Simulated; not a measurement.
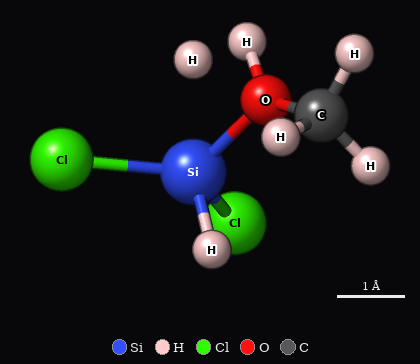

The input geometry (ball-and-stick view, seen at a tilt).

**CH6Cl2OSi: geometry relaxation (part 1 of 2)**

System: CH6Cl2OSi.
Method: RKS PBE0-D4/def2-SVP.

The input holds or restrains some coordinates. Forces given for the steps count only the free coordinates. Figures and captions count atoms from 1; the log counts them from 0 in places.

**Input file**
```yaml
crystal:
  periodic: [false, false, false]
  atoms:
    - {symbol: Si, position_ang: [-0.050100, -1.111300, -0.615400]}
    - {symbol: H, position_ang: [1.490500, -1.389900, 0.378500]}
    - {symbol: Cl, position_ang: [1.027800, -1.340200, -2.322600]}
    - {symbol: Cl, position_ang: [-0.899100, -2.725800, 0.280200]}
    - {symbol: H, position_ang: [-1.267800, -0.523700, -1.202900]}
    - {symbol: H, position_ang: [1.282300, -0.263400, 0.812400]}
    - {symbol: O, position_ang: [0.324300, 0.284100, 0.394300]}
    - {symbol: C, position_ang: [-0.354000, 1.533100, 0.538900]}
    - {symbol: H, position_ang: [-0.411400, 2.029200, -0.428900]}
    - {symbol: H, position_ang: [-1.355600, 1.360100, 0.931100]}
    - {symbol: H, position_ang: [0.213000, 2.147800, 1.234300]}
basis:
  gaussian: {orbitals: def2-SVP}
hamiltonian: {xc: pbe0, dispersion: d4}
relax: {f_tol: 0.04, max_steps: 150, escape_saddle: false, constraints: [{distance: [0, 6]}, {distance: [1, 5]}, {distance: [0, 1]}, {distance: [5, 6]}]}
```

Launched with:
```bash
dft run in.yaml --threads 8 --pin off --events-out ev --progress --plain --max-ram 19148MiB
```

**Log**
```
Functional definition: PBE0
  name "PBE0"
  cite "Adamo & Barone, J. Chem. Phys. 110, 6158 (1999) doi:10.1063/1.478522"
  cite "Perdew, Burke & Ernzerhof, Phys. Rev. Lett. 77, 3865 (1996) doi:10.1103/PhysRevLett.77.3865"
  parent pbe
  parameter a = 0.25
  parameter kappa = 0.804
  parameter beta = 0.06672455060314922
  exchange = (1 - a)*pbe_x(kappa = kappa, mu = beta*pi^2/3) + a*exact_x
  correlation = pbe_c(beta = beta)
1154 factors; integrals over basis functions are off by at most 3.5e-4 eV
mean field evaluation 1: about -36074.8829 eV, gradient 3.5e1 eV
mean field evaluation 2: about -36072.9751 eV, gradient 4.8e1 eV
mean field evaluation 4: about -36077.4509 eV, gradient 2.0e0 eV
mean field evaluation 8: about -36077.4774 eV, gradient 8.6e-2 eV
mean field -36077.47739689 eV, -1325.8228401431 hartree, gradient 4.3e-5 eV, S^2 0.000000; 0 other end points of the search recorded, 0 dependent functions left out
the calculation of the forces begins
reference -36077.47742351 eV, -1325.8228411213 hartree; 34, 34 occupied and 78, 78 virtual orbitals, 1154 factors
relax step   1: F+E_penalty+E_count = -36077.72381762 eV  Δ(F+E_penalty+E_count) = +0.000e0 eV  max|allowed force component| = 7.630e-1 eV/Å  Δτ_max = 0.0000 Å  (26 SCF iters, accepted)
  distance Si 0 - O 6 held at 1.762615 Å   reaction = -3.6894e-1 eV/Å
  distance H 1 - H 5 held at 1.224997 Å   reaction = +7.9490e-1 eV/Å
  distance Si 0 - H 1 held at 1.854428 Å   reaction = +5.7852e-1 eV/Å
  distance H 5 - O 6 held at 1.179969 Å   reaction = +6.5634e-1 eV/Å
these checks for a lower state are left out or cut short: starts, cluster_reference, orbital_swaps, neighbouring_geometries, increment
1154 factors; integrals over basis functions are off by at most 3.4e-4 eV
mean field evaluation 16: about -36077.5068 eV, gradient 6.0e0 eV
mean field -36077.59710413 eV, -1325.8272393033 hartree, gradient 1.1e-5 eV, S^2 0.000000; 0 other end points of the search recorded, 0 dependent functions left out
[... from here on the field's lines of each further geometry are left out, up to the last ...]
relax step   2: F+E_penalty+E_count = -36077.83912002 eV  Δ(F+E_penalty+E_count) = -1.153e-1 eV  max|allowed force component| = 2.181e-1 eV/Å  Δτ_max = 0.1140 Å  (29 SCF iters, accepted)
relax step   3: F+E_penalty+E_count = -36077.84701259 eV  Δ(F+E_penalty+E_count) = -7.893e-3 eV  max|allowed force component| = 1.057e-1 eV/Å  Δτ_max = 0.0462 Å  (26 SCF iters, accepted)
relax step   4: F+E_penalty+E_count = -36077.84767431 eV  Δ(F+E_penalty+E_count) = -6.617e-4 eV  max|allowed force component| = 5.959e-2 eV/Å  Δτ_max = 0.0065 Å  (24 SCF iters, accepted)
relax step   5: F+E_penalty+E_count = -36077.84808746 eV  Δ(F+E_penalty+E_count) = -4.132e-4 eV  max|allowed force component| = 2.483e-2 eV/Å  Δτ_max = 0.0232 Å  (26 SCF iters, accepted)
relax step   6: F+E_penalty+E_count = -36077.84517977 eV  Δ(F+E_penalty+E_count) = +2.908e-3 eV  max|allowed force component| = 2.966e-1 eV/Å  Δτ_max = 0.1707 Å  (28 SCF iters, rejected (line search))
relax step   7: F+E_penalty+E_count = -36077.84874052 eV  Δ(F+E_penalty+E_count) = -6.531e-4 eV  max|allowed force component| = 3.661e-2 eV/Å  Δτ_max = 0.0491 Å  (25 SCF iters, accepted)
relax step   8: F+E_penalty+E_count = -36077.84971828 eV  Δ(F+E_penalty+E_count) = -9.778e-4 eV  max|allowed force component| = 6.454e-2 eV/Å  Δτ_max = 0.0636 Å  (25 SCF iters, accepted)
relax step   9: F+E_penalty+E_count = -36077.84926014 eV  Δ(F+E_penalty+E_count) = +4.581e-4 eV  max|allowed force component| = 2.136e-1 eV/Å  Δτ_max = 0.0889 Å  (25 SCF iters, rejected (line search))
relax step  10: F+E_penalty+E_count = -36077.84926761 eV  Δ(F+E_penalty+E_count) = +4.507e-4 eV  max|allowed force component| = 7.077e-2 eV/Å  Δτ_max = 0.0444 Å  (24 SCF iters, rejected (line search))
relax step  11: F+E_penalty+E_count = -36077.85086169 eV  Δ(F+E_penalty+E_count) = -1.143e-3 eV  max|allowed force component| = 1.981e-2 eV/Å  Δτ_max = 0.0217 Å  (26 SCF iters, accepted)
relax step  12: F+E_penalty+E_count = -36077.85330947 eV  Δ(F+E_penalty+E_count) = -2.448e-3 eV  max|allowed force component| = 4.236e-2 eV/Å  Δτ_max = 0.0725 Å  (25 SCF iters, accepted)
relax step  13: F+E_penalty+E_count = -36077.85366940 eV  Δ(F+E_penalty+E_count) = -3.599e-4 eV  max|allowed force component| = 2.774e-1 eV/Å  Δτ_max = 0.1070 Å  (26 SCF iters, accepted)
relax step  14: F+E_penalty+E_count = -36077.86703364 eV  Δ(F+E_penalty+E_count) = -1.336e-2 eV  max|allowed force component| = 7.532e-2 eV/Å  Δτ_max = 0.1688 Å  (27 SCF iters, accepted)
relax step  15: F+E_penalty+E_count = -36077.86873603 eV  Δ(F+E_penalty+E_count) = -1.702e-3 eV  max|allowed force component| = 4.263e-2 eV/Å  Δτ_max = 0.0367 Å  (25 SCF iters, accepted)
relax step  16: F+E_penalty+E_count = -36077.86504878 eV  Δ(F+E_penalty+E_count) = +3.687e-3 eV  max|allowed force component| = 3.685e-1 eV/Å  Δτ_max = 0.1954 Å  (28 SCF iters, rejected (line search))
the calculation of the forces begins
reference -36077.62906665 eV, -1325.8284139042 hartree; 34, 34 occupied and 78, 78 virtual orbitals, 1154 factors
relax step  17: F+E_penalty+E_count = -36077.87265470 eV  Δ(F+E_penalty+E_count) = -3.919e-3 eV  max|allowed force component| = 2.385e-2 eV/Å  Δτ_max = 0.0977 Å  (25 SCF iters, accepted)
```

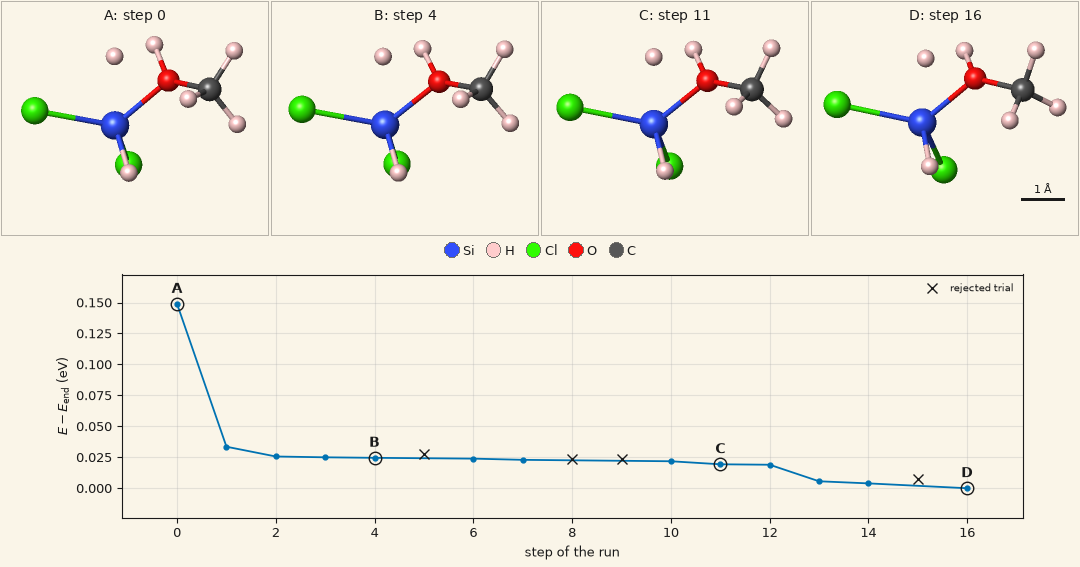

Frames of the restrained relaxation (ball-and-stick view, seen at a tilt) above the curves, on which the letters mark them (the first geometry is step 0 here and step 1 in the log).

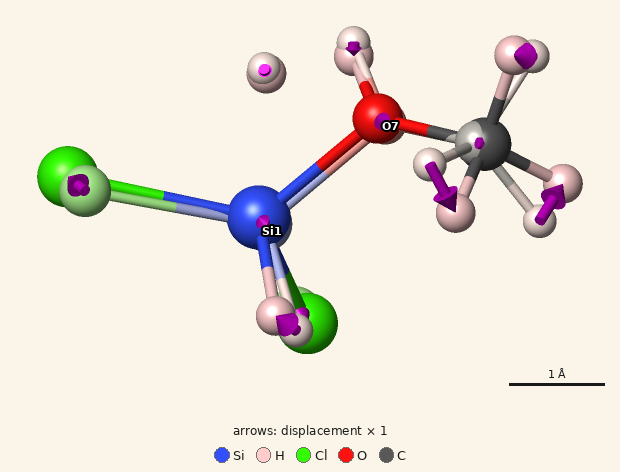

Start (faint) and end (solid) with the displacements as pink arrows, at true length (ball-and-stick view, seen at a tilt). The two geometries are laid on each other by the best rigid fit. The atom that moves furthest after the best rigid fit is H9 (0.62 Å). By element the largest moves are H 0.62 Å, Cl 0.35 Å, O 0.18 Å, Si 0.13 Å, C 0.09 Å. Among the contacts that change: Si1–Cl3 2.032 → 2.076 Å, Si1–H5 1.474 → 1.493 Å, C8–H10 1.089 → 1.100 Å, O7–C8 1.429 → 1.424 Å. Among the angles that change: Si1–O7–H6 90.5° → 82.6°, Cl3–Si1–O7 117.2° → 121.0°, Cl3–Si1–Cl4 120.2° → 117.4°. After 16 geometry steps the energy has fallen by 0.149 eV. Largest force component: 0.76 eV/Å at the start, 0.024 eV/Å at the end. The line search rejected the trial steps at points 5, 8, 9, 15 (counted from 0) and went back. (Atoms are counted from 1 in the order of the input.)

```
  distance Si 0 - O 6 held at 1.762615 Å   reaction = -7.1381e-1 eV/Å
  distance H 1 - H 5 held at 1.224997 Å   reaction = +1.0040e0 eV/Å
  distance Si 0 - H 1 held at 1.854428 Å   reaction = +5.3034e-1 eV/Å
  distance H 5 - O 6 held at 1.179969 Å   reaction = +6.4856e-1 eV/Å
1154 factors; integrals over basis functions are off by at most 3.1e-4 eV
mean field -36077.62903984 eV, -1325.8284129190 hartree, gradient 7.3e-5 eV, S^2 0.000000; 1 other end points of the search recorded, 0 dependent functions left out
the calculation of the forces begins
reference -36077.62906665 eV, -1325.8284139042 hartree; 34, 34 occupied and 78, 78 virtual orbitals, 1154 factors
Total energy: -36077.87268151 eV, -1325.8373665851 hartree
Atom 0 at     0.034558    -1.044133    -0.693743 Å, force     0.256391    -0.707310    -0.066661 eV/Å
Atom 1 at     1.436592    -1.479281     0.439328 Å, force    -0.631855     1.056543    -0.033181 eV/Å
Atom 2 at     1.263796    -1.604752    -2.270158 Å, force     0.003374    -0.001905    -0.001552 eV/Å
Atom 3 at    -1.078801    -2.536480     0.228498 Å, force    -0.001291     0.000077    -0.001046 eV/Å
Atom 4 at    -1.047879    -0.360942    -1.462974 Å, force     0.009661     0.001699    -0.000140 eV/Å
Atom 5 at     1.153132    -0.342229     0.796236 Å, force    -0.200381    -0.534950    -0.580720 eV/Å
Atom 6 at     0.390585     0.388274     0.269723 Å, force     0.558962     0.179515     0.674970 eV/Å
Atom 7 at    -0.391672     1.526325     0.615527 Å, force     0.005464     0.023850     0.013280 eV/Å
Atom 8 at    -0.965494     1.830347    -0.271080 Å, force    -0.004184    -0.010362     0.005054 eV/Å
Atom 9 at    -1.080905     1.284821     1.437782 Å, force     0.017297     0.001842    -0.000294 eV/Å
Atom 10 at     0.285988     2.338050     0.910760 Å, force    -0.013438    -0.008998    -0.009709 eV/Å
Dipole moment:    -0.120017     0.902057     0.452163 e Å
```

**Trajectory as extended XYZ (Å, eV, eV/Å), 17 frames, from step=1 to step=17**
```
11
Properties=species:S:1:pos:R:3:forces:R:3 step=1 energy=-36077.72382
Si   -0.0501   -1.1113   -0.6154    0.7142   0.0868   0.5741
H     1.4905   -1.3899    0.3785   -0.2138   0.4442   0.0720
Cl    1.0278   -1.3402   -2.3226    0.5147  -0.2099  -0.6916
Cl   -0.8991   -2.7258    0.2802   -0.2603  -0.7630   0.3598
H    -1.2678   -0.5237   -1.2029   -0.2679   0.3140  -0.0314
H     1.2823   -0.2634    0.8124   -0.8645  -0.7295  -1.0138
O     0.3243    0.2841    0.3943    0.4218   0.7467   0.6998
C    -0.3540    1.5331    0.5389    0.0909  -0.2313  -0.0279
H    -0.4114    2.0292   -0.4289   -0.0192   0.1869  -0.2825
H    -1.3556    1.3601    0.9311   -0.2983  -0.0145   0.1325
H     0.2130    2.1478    1.2343    0.1823   0.1695   0.2089
11
Properties=species:S:1:pos:R:3:forces:R:3 step=2 energy=-36077.83912
Si   -0.0394   -1.1111   -0.6081    0.4153  -0.5081   0.0360
H     1.5069   -1.4481    0.3585   -0.6720   1.0990   0.0821
Cl    1.0946   -1.4030   -2.3295   -0.1209   0.0068   0.0567
Cl   -0.8503   -2.8004    0.2992   -0.0065   0.0897  -0.0972
H    -1.2629   -0.4799   -1.1765   -0.0856  -0.1429  -0.1412
H     1.2175   -0.3196    0.7373   -0.1988  -0.6273  -0.4785
O     0.2858    0.3108    0.3814    0.5335   0.2735   0.5388
C    -0.3706    1.5735    0.5484    0.1548  -0.2181   0.0080
H    -0.4273    2.0918   -0.4160    0.0030   0.0220  -0.0728
H    -1.3773    1.4184    0.9543   -0.0611  -0.0262   0.0267
H     0.2229    2.1676    1.2511    0.0385   0.0316   0.0414
11
Properties=species:S:1:pos:R:3:forces:R:3 step=3 energy=-36077.84701
Si   -0.0335   -1.1071   -0.6021    0.2679  -0.5555  -0.0932
H     1.5113   -1.4392    0.3684   -0.6752   1.0597   0.0487
Cl    1.0766   -1.4037   -2.3343    0.0105   0.0010   0.0397
Cl   -0.8616   -2.7949    0.2846    0.0326   0.0192   0.0053
H    -1.2676   -0.5182   -1.2020    0.0076   0.0042   0.0068
H     1.2233   -0.3098    0.7454   -0.2435  -0.6231  -0.4998
O     0.2894    0.3159    0.3866    0.5255   0.1830   0.4830
C    -0.3665    1.5754    0.5528    0.0807  -0.1057   0.0051
H    -0.4244    2.0918   -0.4145   -0.0011   0.0083  -0.0119
H    -1.3743    1.4177    0.9596   -0.0117  -0.0012   0.0075
H     0.2273    2.1720    1.2553    0.0065   0.0101   0.0087
11
Properties=species:S:1:pos:R:3:forces:R:3 step=4 energy=-36077.84767
Si   -0.0371   -1.1066   -0.6042    0.3130  -0.5460  -0.0607
H     1.5091   -1.4378    0.3645   -0.6649   1.0625   0.0736
Cl    1.0809   -1.4042   -2.3295    0.0007   0.0021   0.0061
Cl   -0.8573   -2.7942    0.2873    0.0068   0.0084   0.0025
H    -1.2705   -0.5171   -1.2040    0.0042  -0.0031   0.0004
H     1.2207   -0.3098    0.7452   -0.2356  -0.6446  -0.5160
O     0.2870    0.3156    0.3854    0.5383   0.1578   0.4825
C    -0.3655    1.5743    0.5531    0.0426  -0.0596   0.0035
H    -0.4239    2.0916   -0.4142   -0.0024   0.0089   0.0007
H    -1.3734    1.4179    0.9608   -0.0037   0.0081   0.0050
H     0.2298    2.1702    1.2555    0.0010   0.0055   0.0024
```

The PBE0-D4/def2-SVP run behind this (11 atoms in its input) took 11 s of wall time on 8 threads of Intel Xeon 6975P-C. The host was shared, and the program was a development build.
